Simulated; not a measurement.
**Single-point calculation of CH6AlO (charge +1)**

- system: CH6AlO, charge +1
- method: RKS B3LYP-D4/def2-TZVPP

The geometry comes from this level: PBE0-D4/def2-TZVP.

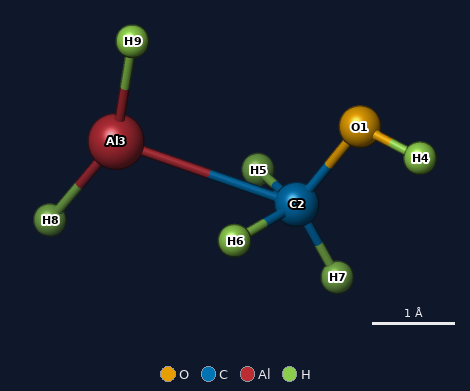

Figure 1. The structure (ball-and-stick view, seen at a tilt; atoms are numbered from 1 in the order of the input). Sticks mark near contacts. Bond lengths as drawn: Al–C 2.36 Å, Al–H 1.55 to 1.56 Å, C–H 1.10 to 1.14 Å, C–O 1.36 Å and H–O 0.96 Å.

## The input
```yaml
crystal:
  periodic: [false, false, false]
  atoms:
    - {symbol: O, position_ang: [0.180297, 0.218416, -1.408218]}
    - {symbol: C, position_ang: [0.719525, 0.455795, -0.179203]}
    - {symbol: Al, position_ang: [-0.482900, -0.893047, 1.344404]}
    - {symbol: H, position_ang: [0.159844, 1.018781, -1.944987]}
    - {symbol: H, position_ang: [1.204159, -0.485388, 0.187268]}
    - {symbol: H, position_ang: [-0.033565, 0.879605, 0.568853]}
    - {symbol: H, position_ang: [1.530716, 1.190950, -0.116758]}
    - {symbol: H, position_ang: [0.334354, -0.811058, 2.665126]}
    - {symbol: H, position_ang: [-1.623291, -1.403590, 0.424109]}
basis:
  gaussian: {orbitals: def2-TZVPP}
total_charge: 1
hamiltonian: {xc: {name: B3LYP}, dispersion: d4}
```

Launched with:
```bash
dft run in.yaml --threads 2 --pin off --events-out ev --progress --plain --max-ram 4352MiB
```

## The program's output
```
Functional definition: B3LYP
  name "B3LYP"
  cite "Stephens, Devlin, Chabalowski & Frisch, J. Phys. Chem. 98, 11623 (1994) doi:10.1021/j100096a001"
  cite "Becke, Phys. Rev. A 38, 3098 (1988) doi:10.1103/PhysRevA.38.3098"
  cite "Lee, Yang & Parr, Phys. Rev. B 37, 785 (1988) doi:10.1103/PhysRevB.37.785"
  cite "Vosko, Wilk & Nusair, Can. J. Phys. 58, 1200 (1980) doi:10.1139/p80-159"
  parameter a0 = 0.2
  parameter ax = 0.72
  parameter ac = 0.81
  exchange = (1 - a0 - ax)*slater_x + ax*b88_x + a0*exact_x
  correlation = (1 - ac)*vwn_rpa_c + ac*lyp_c
978 factors; their error is unknown
mean field evaluation 1: about -9758.1435 eV, gradient 8.8e1 eV
mean field evaluation 2: about -9591.3918 eV, gradient 2.2e2 eV
mean field evaluation 4: about -9771.7686 eV, gradient 1.9e1 eV
mean field evaluation 8: about -9772.4876 eV, gradient 1.5e-1 eV
mean field evaluation 16: about -9772.4899 eV, gradient 2.8e-5 eV
mean field -9772.48986891 eV, -359.1323786510 hartree, gradient 2.8e-5 eV, S^2 0.000000; 0 other end points of the search recorded, 0 dependent functions left out
reference -9772.49011625 eV, -359.1323877405 hartree; 16, 16 occupied and 172, 172 virtual orbitals, 978 factors
Total energy: -9772.64801128 eV, -359.1381902760 hartree
```

## Results in brief

```json
{"quantity": "outcome", "value": "converged"}
{"quantity": "total energy", "value": "−9772.6480 eV"}
{"quantity": "mean-field energy", "value": "−9772.4901 eV"}
{"quantity": "dispersion energy", "value": "−0.1579 eV"}
{"quantity": "SCF solution under orbital rotations", "value": "stable"}
{"quantity": "hardware", "value": "2 threads of Arm Neoverse V2, 23 GiB of memory available, shared host"}
{"quantity": "wall time", "value": "2.1 s (CPU time 4.1 s)"}
{"quantity": "peak memory", "value": "0.36 GiB"}
```
